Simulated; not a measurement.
## Single-point calculation, with input and output: W

The run: single-point calculation of W (Im-3m, 1 atom in the cell). Method and program: DFT, PBEsol, paw_fr, spin-orbit coupling, Ueff = 3 eV on W d.

The structure derives from an entry of the Crystallography Open Database. Figures and captions count atoms from 1; the log counts them from 0 in places.

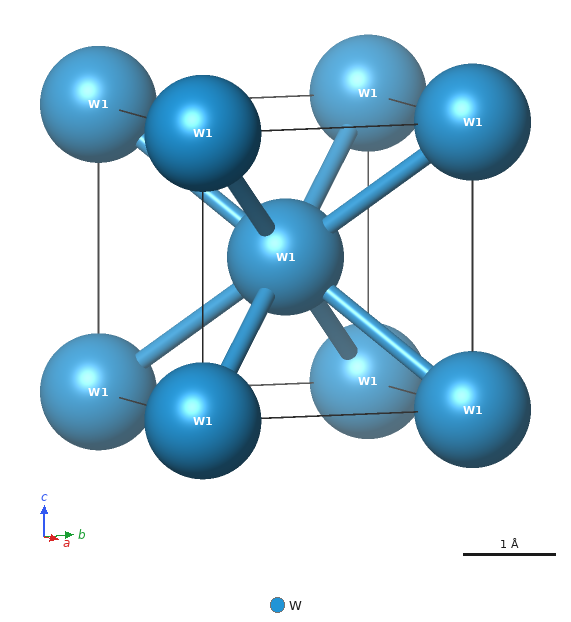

**Figure 1.** The structure (ball-and-stick view of the cell 2 times as large as that of the calculation, set on its symmetry axes, seen slightly off an axis; atoms are numbered from 1 in the order of the input).

The input
```yaml
crystal:
  lattice:
    - [-1.5841843287, 1.5841843287, 1.5841843287]
    - [1.5841843287, -1.5841843287, 1.5841843287]
    - [1.5841843287, 1.5841843287, -1.5841843287]
  atoms:
    - { symbol: W, position: [0.0, 0.0, 0.0] }
kpoints:
  mp_grid: { grid: [16, 16, 16] }
hamiltonian:
  xc: pbesol
  hubbard: { sites: [{ species: W, l: d, u_eff: 3.0 }], double_counting: fll }
  pseudopotentials: { kind: paw_fr }
scf:
  occupations: { method: gaussian, width: 0.15 }
output:
  forces: true
  eigenvalues: true
  stress: true
magnetization:
  noncollinear: true
  spin_orbit: true
```

Run as:
```bash
dft run input.yaml --threads 2 --pin off --max-ram 5120MiB --backend cpu --events-out ev --progress --plain --runs-dir out
```

Output
```
W: projections on atomic orbitals take those of the free atom [Kr 4d10 4f14] 5s2 5p6 5d4 6s2, of charge +0.00 (hamiltonian.pseudopotentials.projection_atoms); the dataset's partial waves leave at most 1.4e-6 of an orbital's norm unspanned inside its sphere
Engine: dft, x86_64-unknown-linux-gnu
Pseudopotentials: kind: paw_fr
Pseudopotential: W, paw_fr, valence charge 14, recommended cutoff 420 eV (normal), W.paw#standard-fr
Functional definition: PBEsol
  exchange = pbesol_x
  correlation = pbesol_c
non-collinear run that drives no moment, with spin-orbit: no starting moment large enough to seed its density (crystal.atoms[].spin), no starting occupations that ask for one, no magnetisation constraint and no magnetic field, so the semilocal B_xc is pinned to zero
Crystal: 1 atoms, lattice volume = 15.903 Å³
Basis set: ecut = 420 eV, 321 PW (Γ), exchange–correlation on 40×40×40 points (8 copies of the dense FFT grid, shifted against one another)
Bands: 22, of which v1, the nominal top of the filled ones, is band 14 counted from 1 (13 counted from 0)
Symmetry: 48 space group operations + 48 with time reversal
Magnetic group: BNS 229.141 (UNI 1643), of the structure as read, at distance tolerance 2.5e-5 Å
k-points: 145 of 4096
Projection manifold: j_resolved (fully-relativistic pseudo-atomic orbitals)
Non-local potential: W, projectors of the file, l = 0: 3, l = 1: 4, l = 2: 4, l = 3: 2
PAW form: soft (Blöchl's): semilocal exchange-correlation on the pseudo side does not see the compensation charge
PAW frozen core: W, regenerated for the run's functional, and the local potential with it (the file was generated under x = pbe(κ = 0.804, μ = 0.2195149727645171), c = pbe(β = 0.06672455060314922))
PAW one-centre angular grid: W, 590 points (default); XC on 64 Gauss nodes
Initial density: superposition of atomic densities (chi_scale 0.1, normalization cell)
Initial wavefunctions: pseudopotential atomic-orbital guess
Functional: x = pbesol(κ = 0.804, μ = 0.12345679012345678), c = pbesol(β = 0.046)
SCF iter   1: F=—  HF=-10277.070937 eV  |F-HF|=—  |Δ(HF+E_count)|=         —  Δρ=6.55e-2  dr2=5.63e-1  dr2_m=0.00e0 (ungated)  ethr=3.10e-3  |M|=0.00e0 ∫|m|=0.00e0 μB  |m|>n=0.0e0 m-floor=0.0e0 τ_xc=0.0e0  β_m=0.30  ⟨swp⟩=6.0  Hψ=16712  notcnv=0  defer=4
preconditioner: auto → none  [metal: Δε(μ)=0.137 eV  Ē_g=9.207 eV  σ=0.150 eV  W_gap=0.48  n_scr=0 (ndim 8)  ℏωp=22.8 eV  f_vac=0.000  D(μ)=0.29/eV (n_scr^D=0)]
SCF iter   2: F=—  HF=-10277.021609 eV  |F-HF|=—  |Δ(HF+E_count)|=   4.93e-2  Δρ=3.96e-2  dr2=1.58e-1  dr2_m=0.00e0 (ungated)  ethr=3.10e-3  |M|=0.00e0 ∫|m|=0.00e0 μB  |m|>n=0.0e0 m-floor=0.0e0 τ_xc=0.0e0  β_m=0.52  ⟨swp⟩=2.1  Hψ=5268  notcnv=0  defer=364
SCF iter   3: F=—  HF=-10277.121603 eV  |F-HF|=—  |Δ(HF+E_count)|=   1.00e-1  Δρ=9.49e-3  dr2=5.82e-3  dr2_m=0.00e0 (ungated)  ethr=1.13e-3  |M|=0.00e0 ∫|m|=0.00e0 μB  |m|>n=0.0e0 m-floor=0.0e0 τ_xc=0.0e0  β_m=0.76  ⟨swp⟩=2.9  Hψ=5314  notcnv=0  defer=364
SCF iter   4: F=—  HF=-10277.141649 eV  |F-HF|=—  |Δ(HF+E_count)|=   2.00e-2  Δρ=1.18e-3  dr2=2.39e-4  dr2_m=0.00e0 (ungated)  ethr=4.16e-5  |M|=0.00e0 ∫|m|=0.00e0 μB  |m|>n=0.0e0 m-floor=0.0e0 τ_xc=0.0e0  β_m=0.84  ⟨swp⟩=2.7  Hψ=5650  notcnv=0  defer=360
SCF iter   5: F=—  HF=-10277.142144 eV  |F-HF|=—  |Δ(HF+E_count)|=   4.95e-4  Δρ=3.06e-4  dr2=1.61e-5  dr2_m=0.00e0 (ungated)  ethr=1.71e-6  |M|=0.00e0 ∫|m|=0.00e0 μB  |m|>n=0.0e0 m-floor=0.0e0 τ_xc=0.0e0  β_m=0.92  ⟨swp⟩=2.0  Hψ=4622  notcnv=0  defer=360
SCF iter   6: F=—  HF=-10277.142254 eV  |F-HF|=—  |Δ(HF+E_count)|=   1.11e-4  Δρ=7.71e-5  dr2=3.57e-7  dr2_m=0.00e0 (ungated)  ethr=1.15e-7  |M|=0.00e0 ∫|m|=0.00e0 μB  |m|>n=0.0e0 m-floor=0.0e0 τ_xc=0.0e0  β_m=0.96  ⟨swp⟩=2.2  Hψ=4604  notcnv=0  defer=360
SCF iter   7: F=-10277.142257 eV  HF=-10277.142257 eV  |F-HF|=4.67e-9  |Δ(HF+E_count)|=   3.12e-6  Δρ=9.13e-6  dr2=1.31e-8  dr2_m=0.00e0 (ungated)  ethr=7.14e-10  |M|=0.00e0 ∫|m|=0.00e0 μB  |m|>n=0.0e0 m-floor=0.0e0 τ_xc=0.0e0  ⟨swp⟩=9.0  Hψ=14947  notcnv=0
SCF 1 converged in 7 iterations: F = -10277.142257 eV  dr2 = 1.31e-8
  greatest PAW one-centre occupation: 1.000 electrons in one spin orbital (limit 2), on the W atom at site 0 (counted from 0), in its partial waves of l = 0
SCF converged after 7 iterations
Magnetization: |M| = 0.0000 μB,  M = (+0.0000, +0.0000, +0.0000) μB
Absolute magnetization: 0.0000 μB (∫|m|)
  site 0: m = (+0.0000, +0.0000, +0.0000) μB, |m| = 0.0000 μB  (R = 1.13 Å)
Free energy (F): -10277.142257 eV
Harris-Foulkes:  -10277.142257 eV  (|F-HF|=4.67e-9)
Internal energy: -10277.136598 eV  (E = F + TS)
E sigma→0 (E₀):  -10277.139427 eV
Entropy (-TS):   -0.005660 eV (-5.660 meV/atom)
Fermi energy:    22.417567 eV
--- Per-component energies (eV) ---
  E_band       = -87.459165
  E_kinetic    = 450.170751
  E_local      = -603.623099  (includes V_loc(G=0)·N_el)
  E_nonlocal   = -1.469285
  E_hartree    = 216.208399
  E_xc         = -264.876579
  E_vxc        = -238.463986  (∫ρ·V_xc dr)
  E_hubbard    = 3.541789  (on-site DFT+U / exact-exchange correction)
  E_vhub       = -0.405285  (the Hubbard potential's part of the band-sum identity)
  E_paw        = -8456.430585  (= ΣΔE_a)
  E_vpaw       = -126.088223  (= ΣTr[D̂ρ^β])
  E_aug_tail   = -0.000063  (compensation charges beyond the density's cutoff)
  E_ewald      = -1620.884550
  E_core_change = 0.226623  (= ΣΔE_core)
  E_smearing   = -0.005660  (= −TS)
  E_closure    = -0.000000  (closes the sum)
  Σ components = -10277.142257   (vs F -10277.142257, Δ=0.00e0)
--- Hubbard shell moments (per corrected site; Tr N, ν in electrons; μ in μ_B) ---
  shell 0: Tr N=4.9925  μ_S=(+0.0000, +0.0000, +0.0000)  μ_L=(-0.0000, +0.0000, -0.0000)  μ=(-0.0000, +0.0000, +0.0000)  ν=0.2091 (axis n/a)
--- Forces (eV/Å), atoms counted from 1 ---
  atom   1  W     -0.00000000     0.00000000     0.00000000
  max |Σ_I F_I| component: 1.57e-25 eV/Å
--- Stress (GPa, compression-positive) ---
       -0.230308      -0.000000      -0.000000
       -0.000000      -0.230308       0.000000
        0.000000       0.000000      -0.230308
  P = ⅓ Tr σ = -0.2303 GPa (-2.303 kbar)
--- Band table (eV; the first three rows and the last of 145) ---
  k-point 0: bands = ["-51.4848", "-51.4848", "-22.5183", "-22.5183", "-12.4165", "-12.4165", "-12.4165", "-12.4165", "12.7624", "12.7624", "20.6064", "20.6064", "20.6064", "20.6064", "21.5542", "21.5542", "25.0458", "25.0458", "25.0458", "25.0458", "36.8755", "36.8755"]
  k-point 1: bands = ["-51.4797", "-51.4797", "-22.5321", "-22.5321", "-12.4649", "-12.4649", "-12.4260", "-12.4260", "12.9512", "12.9512", "20.5481", "20.5481", "20.6690", "20.6690", "21.5904", "21.5904", "24.8598", "24.8598", "25.0503", "25.0503", "37.0415", "37.0415"]
  k-point 2: bands = ["-51.4652", "-51.4652", "-22.5715", "-22.5715", "-12.6004", "-12.6004", "-12.4525", "-12.4525", "13.4897", "13.4897", "20.3467", "20.3467", "20.6821", "20.6821", "21.9005", "21.9005", "24.4808", "24.4808", "25.0762", "25.0762", "37.4187", "37.4188"]
  k-point 144: bands = ["-51.2490", "-51.2490", "-23.0821", "-23.0821", "-13.4996", "-13.4996", "-13.4996", "-13.4996", "16.8541", "16.8541", "16.8541", "16.8541", "27.0342", "27.0342", "27.0342", "27.0342", "28.1366", "28.1366", "28.7798", "28.7798", "31.3900", "31.3900"]
Occupation matrices written to [file]
```

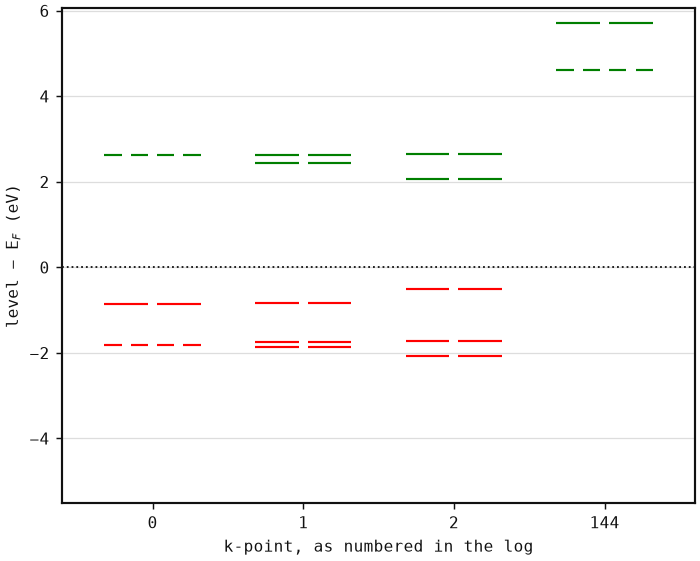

**Figure 2.** Kohn–Sham levels near the Fermi level (dotted) at the few k-points that the log prints; levels within 0.02 eV of each other stand side by side. The system is metallic on the full mesh.

Key numbers

- outcome: converged
- space group (tolerance 0.01 Å): Im-3m (229)
- electrons treated: 14
- free energy: −10277.1423 eV
- Fermi energy: 22.418 eV
- gap on the k-point mesh: none (metallic)
- net moment of the cell: 0.00 μB
- integrated absolute moment: 0.00 μB
- pressure: −0.23 GPa
- largest force (length of the vector): under 0.001 eV/Å
- hardware: 2 threads of Intel Xeon (Sapphire Rapids), 64 GiB of memory available, shared host
- wall time: 6.8 s (CPU time 13 s)
- peak memory: 0.58 GiB
